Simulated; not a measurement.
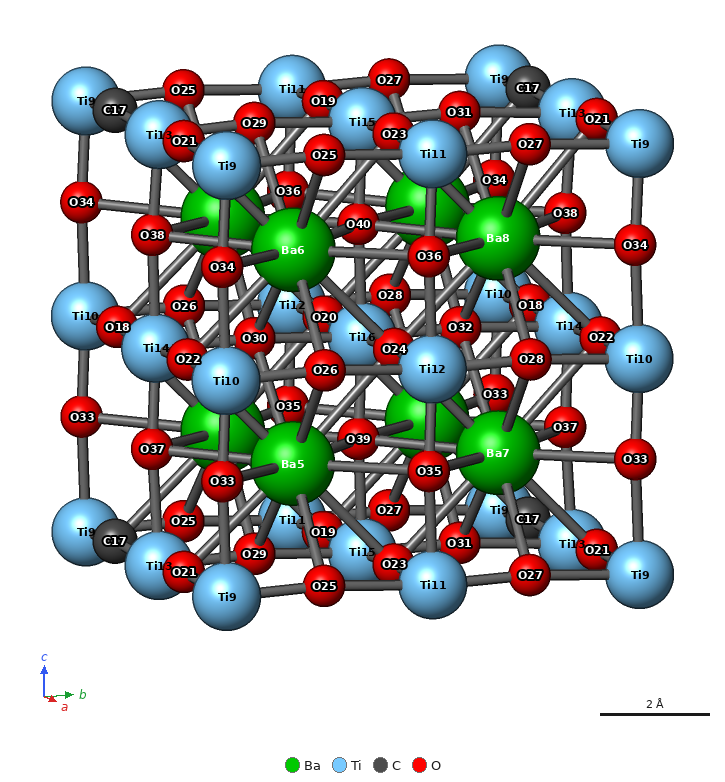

**Figure 1.** The structure as given in the input (ball-and-stick view of the cell of the calculation, seen slightly off an axis; atoms are numbered from 1 in the order of the input). An atom can appear more than once, as a periodic image.

# What a change does: single-point calculation on Ba8Ti8CO23

System: Ba8Ti8CO23 (defect cell, 40 atoms in the cell, total charge −1).
Method of run A: DFT PBE, scalar-relativistic, plane waves, PAW, spin-polarised.

The structure derives from an entry of the Crystallography Open Database. Text and figures count atoms from 1; the logs count them from 0 in places.

Input, run A:
```yaml
crystal:
  lattice:
    - [8.012, 0.0, 0.0]
    - [0.0, 8.012, 0.0]
    - [0.0, 0.0, 8.012]
  atoms:
    - { symbol: Ba, position: [0.2469534, 0.2552677492, 0.2488540239], spin: 0.2 }
    - { symbol: Ba, position: [0.2475075253, 0.2552972439, 0.7450662075], spin: 0.2 }
    - { symbol: Ba, position: [0.2463421748, 0.7503176679, 0.2499827284], spin: 0.2 }
    - { symbol: Ba, position: [0.2470034714, 0.7513822377, 0.7450286978], spin: 0.2 }
    - { symbol: Ba, position: [0.7470081537, 0.2546067412, 0.2483705769] }
    - { symbol: Ba, position: [0.747586021, 0.2559367006, 0.7444013864] }
    - { symbol: Ba, position: [0.7463570595, 0.7522045036, 0.2481299865] }
    - { symbol: Ba, position: [0.747045993, 0.751907449, 0.7457083465] }
    - { symbol: Ti, position: [-0.0102509909, 0.0117336915, -0.0114070646], spin: 0.2 }
    - { symbol: Ti, position: [-0.0090199549, 0.0098758921, 0.4899064298] }
    - { symbol: Ti, position: [-0.0089987072, 0.5104632477, -0.0095602263] }
    - { symbol: Ti, position: [-0.0094372502, 0.5093770573, 0.4909523388] }
    - { symbol: Ti, position: [0.5092435875, 0.0118734182, -0.0116145116], spin: 0.2 }
    - { symbol: Ti, position: [0.4907307064, 0.0098887424, 0.4899477668] }
    - { symbol: Ti, position: [0.4907920773, 0.5103992997, -0.00955774] }
    - { symbol: Ti, position: [0.4912899587, 0.50938804, 0.4909222531] }
    - { symbol: C, position: [0.2501607498, -0.0065032339, 0.00697547], spin: 0.9 }
    - { symbol: O, position: [0.2544429586, -0.0027659243, 0.5047913648] }
    - { symbol: O, position: [0.2544412365, 0.4955999206, 0.0031320061] }
    - { symbol: O, position: [0.2554126497, 0.4971341548, 0.5031474772] }
    - { symbol: O, position: [0.7501632867, -0.0104614599, 0.0109057208] }
    - { symbol: O, position: [0.7546501314, -0.0026701588, 0.504187241] }
    - { symbol: O, position: [0.7545928009, 0.4961860295, 0.0030003089] }
    - { symbol: O, position: [0.7551356975, 0.4970566678, 0.5032680862] }
    - { symbol: O, position: [-0.0007252611, 0.2443063918, 0.0028881679], spin: 0.2 }
    - { symbol: O, position: [0.0020406677, 0.2447207463, 0.5033528089] }
    - { symbol: O, position: [8.22302e-05, 0.7417654461, 0.0026951702], spin: 0.2 }
    - { symbol: O, position: [0.0021468434, 0.7432590887, 0.5033482468] }
    - { symbol: O, position: [0.5026731749, 0.2445159629, 0.002731029], spin: 0.2 }
    - { symbol: O, position: [0.5022112673, 0.2446818539, 0.5033209763] }
    - { symbol: O, position: [0.5012566263, 0.7417287518, 0.0025573061], spin: 0.2 }
    - { symbol: O, position: [0.502110766, 0.7433206753, 0.5033035986] }
    - { symbol: O, position: [9.12573e-05, -0.0023402886, 0.258619511], spin: 0.2 }
    - { symbol: O, position: [-0.0006420001, -0.0025322084, 0.7561078715], spin: 0.2 }
    - { symbol: O, position: [0.0020901541, 0.4970101962, 0.2570209168] }
    - { symbol: O, position: [0.0020368134, 0.4969822205, 0.7556287353] }
    - { symbol: O, position: [0.5012433113, -0.0022727444, 0.2586252964], spin: 0.2 }
    - { symbol: O, position: [0.5026279403, -0.0025189209, 0.7557844179], spin: 0.2 }
    - { symbol: O, position: [0.5021549841, 0.4969860372, 0.2569438422] }
    - { symbol: O, position: [0.5022307449, 0.4969599035, 0.7556439252] }
magnetization:
  spin_polarized: true
total_charge: -1
basis:
  ecutwfc: 420
  fft_grid_basis: typed
kpoints:
  mp_grid: { grid: [2, 2, 2] }
hamiltonian:
  xc: pbe
  pseudopotentials: { kind: paw }
scf:
  occupations: { method: gaussian, width: 0.05 }
output:
  forces: true
  stress: false
  eigenvalues: true
  bader: true
  write_density: true
  volumetric_format: npy
  populations: true
```

Command:
```bash
dft run input.yaml --threads 4 --pin off --max-ram 10240MiB --backend cpu --events-out ev --progress --plain --runs-dir out
```

Hardware: 4 threads of Arm Neoverse N1, 98 GiB of memory available, shared host.

Output, shortened to warnings, some set-up lines, iterations and results (run A):
```
Basis set: ecut = 420 eV, 10059 PW (Γ), exchange–correlation on 108×108×108 points (8 copies of the dense FFT grid, shifted against one another)
Symmetry: 1 space group operations
k-points: 8
Initial density: superposition of atomic densities (chi_scale 0.1, normalization cell, long waves kept (reshape's long-wave potential 0.14 eV rms))
[...]
SCF iter   1: F=—  HF=-80931.135331 eV  |F-HF|=—  |Δ(HF+E_count)|=         —  Δρ=3.51e-2 (↑3.51e-2 ↓3.40e-2)  dr2=3.35e1  dr2_m=2.61e-1  M=0.856 μB ∫|m|=1.088 μB  β_m=0.30  …
SCF iter   2: F=—  HF=-80933.278311 eV  |F-HF|=—  |Δ(HF+E_count)|=    2.14e0  Δρ=2.25e-2 (↑2.20e-2 ↓2.25e-2)  dr2=1.97e1  dr2_m=1.25e-1  M=1.000 μB ∫|m|=1.212 μB  β_m=0.59  …
SCF iter   3: F=—  HF=-80942.069732 eV  |F-HF|=—  |Δ(HF+E_count)|=    8.79e0  Δρ=8.61e-3 (↑8.23e-3 ↓8.61e-3)  dr2=4.49e0  dr2_m=1.23e-2  M=1.000 μB ∫|m|=1.198 μB  β_m=0.72  …
SCF iter   4: F=—  HF=-80942.165993 eV  |F-HF|=—  |Δ(HF+E_count)|=   9.63e-2  Δρ=6.14e-3 (↑5.97e-3 ↓6.14e-3)  dr2=1.38e0  dr2_m=2.42e-3  M=1.000 μB ∫|m|=1.185 μB  β_m=0.76  …
SCF iter   5: F=—  HF=-80942.183242 eV  |F-HF|=—  |Δ(HF+E_count)|=   1.72e-2  Δρ=4.77e-3 (↑4.63e-3 ↓4.77e-3)  dr2=7.48e-1  dr2_m=1.18e-3  M=1.000 μB ∫|m|=1.198 μB  β_m=0.69  …
[... 17 lines ...]
SCF iter  23: F=—  HF=-80942.066606 eV  |F-HF|=—  |Δ(HF+E_count)|=   2.82e-8  Δρ=2.47e-6 (↑2.17e-6 ↓2.47e-6)  dr2=1.58e-7  dr2_m=4.50e-9  M=1.028 μB ∫|m|=1.224 μB  β_m=0.82  …
SCF iter  24: F=—  HF=-80942.066606 eV  |F-HF|=—  |Δ(HF+E_count)|=   1.23e-8  Δρ=2.31e-6 (↑1.65e-6 ↓2.31e-6)  dr2=1.33e-7  dr2_m=2.35e-9  M=1.029 μB ∫|m|=1.224 μB  β_m=0.79  …
SCF iter  25: F=—  HF=-80942.066606 eV  |F-HF|=—  |Δ(HF+E_count)|=   1.17e-8  Δρ=1.36e-6 (↑8.45e-7 ↓1.36e-6)  dr2=4.77e-8  dr2_m=1.09e-9  M=1.029 μB ∫|m|=1.224 μB  β_m=0.89  …
SCF iter  26: F=-80942.066606 eV  HF=-80942.066606 eV  |F-HF|=1.32e-8  |Δ(HF+E_count)|=   2.49e-9  Δρ=8.38e-7 (↑6.12e-7 ↓8.38e-7)  dr2=1.50e-8  dr2_m=2.19e-10  M=1.029 μB …
SCF 1 converged in 26 iterations: F = -80942.066606 eV  dr2 = 1.50e-8
SCF converged after 26 iterations
Magnetization: 1.0285 μB (160.0143 up, 158.9857 down)
Absolute magnetization: 1.2372 μB (∫|ρ↑−ρ↓|, with the PAW one-centre terms)
Spin contamination: 0.0475 ħ² per cell (⟨S²⟩ above its minimum at these occupations)
Per-site moments (μB) at R_I (Å): [(0.0022222480561881904, 1.1362249406764697), (0.01746683238941427, 1.1308158431013753), (0.028623620533389803, 1.1362646067717395), (0.0021955757438182387, 1.136309139318591), (0.000550954327197304, 1.1382885348986824), (3.0375333301425555e-5, 1.1272791776302422), …
Free energy (F): -80942.066606 eV
Harris-Foulkes:  -80942.066606 eV  (|F-HF|=1.32e-8)
Internal energy: -80942.060824 eV  (E = F + TS)
E sigma→0 (E₀):  -80942.063715 eV
Entropy (-TS):   -0.005781 eV (-0.145 meV/atom)
Fermi energy:    12.527057 eV
--- Per-component energies (eV) ---
  E_band       = -1084.849264
  E_kinetic    = 7709.223849
  E_local      = -16792.653242  (includes V_loc(G=0)·N_el)
  E_nonlocal   = 1617.961766
  E_hartree    = 6592.512059
  E_xc         = -3918.694863
  E_vxc        = -4351.178811  (∫ρ·V_xc dr)
  E_paw        = -53905.245031  (= ΣΔE_a)
  E_vpaw       = -2453.287033  (= ΣTr[D̂ρ^β])
[...]
```

Run B used a changed input.

The two runs side by side:

```tsv
quantity	run A	run B
outcome	converged	converged
free energy per atom (eV)	−2023.5517	−2023.8590
gap on the mesh (eV)	0.05	0.97
net moment of the cell (μB)	1.03	2.00
absolute moment of the cell (μB)	1.24	2.12
largest force (eV/Å)	2.078	0.045
SCF iterations	26	14
irreducible k-points	8	8
plane waves at Γ	10059	10059
wall time (shared host)	5.9 min	4.6 min
```

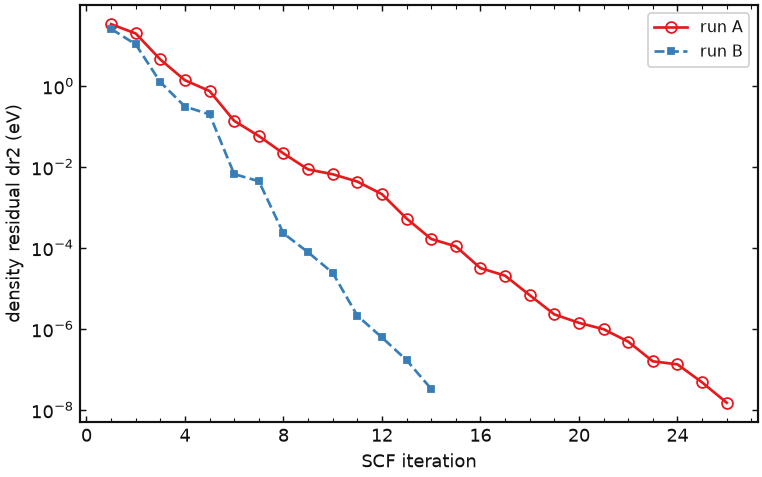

**Figure 2.** Convergence of the two runs: density residual dr2 against the SCF iteration. Run A takes 26 iterations in all, and run B takes 14.

Which change of the input explains these differences?

The change (lines with − go, lines with + come):
```diff
-total_charge: -1
```

The total energies belong to different systems, so their difference says nothing on which is more stable or more accurate. The gap on the mesh goes from 0.05 to 0.97 eV. The net moment of the cell goes from 1.03 to 2.00 μB. The largest force goes from 2.078 to 0.045 eV/Å. A charged cell is computed with a uniform neutralising background, so its energy and pressure depend on the cell and aren't those of a real crystal. The SCF takes 14 iterations against 26.

Output, shortened to warnings, some set-up lines, iterations and results (run B):
```
Basis set: ecut = 420 eV, 10059 PW (Γ), exchange–correlation on 108×108×108 points (8 copies of the dense FFT grid, shifted against one another)
Symmetry: 1 space group operations
k-points: 8
Initial density: superposition of atomic densities (chi_scale 0.1, normalization cell, long waves kept (reshape's long-wave potential 0.14 eV rms))
[...]
SCF iter   1: F=—  HF=-80943.777032 eV  |F-HF|=—  |Δ(HF+E_count)|=         —  Δρ=3.32e-2 (↑3.32e-2 ↓3.15e-2)  dr2=2.57e1  dr2_m=2.73e-1  M=1.999 μB ∫|m|=2.189 μB  β_m=0.30  …
SCF iter   2: F=—  HF=-80944.221587 eV  |F-HF|=—  |Δ(HF+E_count)|=   4.45e-1  Δρ=1.95e-2 (↑1.95e-2 ↓1.93e-2)  dr2=1.06e1  dr2_m=1.64e-1  M=2.000 μB ∫|m|=2.182 μB  β_m=0.51  …
SCF iter   3: F=—  HF=-80952.815344 eV  |F-HF|=—  |Δ(HF+E_count)|=    8.59e0  Δρ=8.28e-3 (↑6.72e-3 ↓8.28e-3)  dr2=1.24e0  dr2_m=3.34e-2  M=2.000 μB ∫|m|=2.151 μB  β_m=0.66  …
SCF iter   4: F=—  HF=-80954.358978 eV  |F-HF|=—  |Δ(HF+E_count)|=    1.54e0  Δρ=4.12e-3 (↑3.57e-3 ↓4.12e-3)  dr2=3.09e-1  dr2_m=5.86e-3  M=2.000 μB ∫|m|=2.114 μB  β_m=0.73  …
SCF iter   5: F=—  HF=-80954.381424 eV  |F-HF|=—  |Δ(HF+E_count)|=   2.24e-2  Δρ=3.08e-3 (↑3.08e-3 ↓3.02e-3)  dr2=1.98e-1  dr2_m=8.82e-4  M=2.000 μB ∫|m|=2.101 μB  β_m=0.63  …
[... 5 lines ...]
SCF iter  11: F=—  HF=-80954.360688 eV  |F-HF|=—  |Δ(HF+E_count)|=   3.57e-6  Δρ=1.25e-5 (↑1.22e-5 ↓1.25e-5)  dr2=2.12e-6  dr2_m=8.65e-9  M=2.000 μB ∫|m|=2.098 μB  β_m=0.65  …
SCF iter  12: F=—  HF=-80954.360689 eV  |F-HF|=—  |Δ(HF+E_count)|=   1.18e-6  Δρ=6.00e-6 (↑5.85e-6 ↓6.00e-6)  dr2=6.12e-7  dr2_m=1.77e-9  M=2.000 μB ∫|m|=2.098 μB  β_m=0.68  …
SCF iter  13: F=—  HF=-80954.360690 eV  |F-HF|=—  |Δ(HF+E_count)|=   2.14e-7  Δρ=2.94e-6 (↑2.94e-6 ↓2.88e-6)  dr2=1.69e-7  dr2_m=3.97e-10  M=2.000 μB ∫|m|=2.098 μB  β_m=0.64  …
SCF iter  14: F=-80954.360690 eV  HF=-80954.360690 eV  |F-HF|=1.23e-8  |Δ(HF+E_count)|=   1.62e-8  Δρ=1.24e-6 (↑1.12e-6 ↓1.24e-6)  dr2=3.29e-8  dr2_m=1.71e-10  M=2.000 μB …
SCF 1 converged in 14 iterations: F = -80954.360690 eV  dr2 = 3.29e-8
SCF converged after 14 iterations
Magnetization: 2.0000 μB (160.0000 up, 158.0000 down)
Absolute magnetization: 2.1169 μB (∫|ρ↑−ρ↓|, with the PAW one-centre terms)
Spin contamination: 0.0109 ħ² per cell (⟨S²⟩ above its minimum at these occupations)
Per-site moments (μB) at R_I (Å): [(0.020719014414971534, 1.1362249406764697), (0.015362812470785695, 1.1308158431013753), (0.02789325005294931, 1.1362646067717395), (0.020593849850863977, 1.136309139318591), (0.0010125759723378597, 1.1382885348986824), (0.0009527469187697427, 1.1272791776302422), …
Free energy (F): -80954.360690 eV
Harris-Foulkes:  -80954.360690 eV  (|F-HF|=1.23e-8)
Internal energy: -80954.360690 eV  (E = F + TS)
E sigma→0 (E₀):  -80954.360690 eV
Fermi energy:    11.603846 eV
--- Per-component energies (eV) ---
  E_band       = -1103.030708
  E_kinetic    = 7689.476704
  E_local      = -16784.231530  (includes V_loc(G=0)·N_el)
  E_nonlocal   = 1613.375205
  E_hartree    = 6582.521882
  E_xc         = -3908.748369
  E_vxc        = -4338.094637  (∫ρ·V_xc dr)
  E_paw        = -53901.589102  (= ΣΔE_a)
  E_vpaw       = -2448.653113  (= ΣTr[D̂ρ^β])
  E_aug_tail   = 0.055968  (compensation charges beyond the density's cutoff)
[...]
```

For run A: The cell is charged and computed with a neutralising background, so its energy and pressure depend on the cell and aren't those of a real crystal.
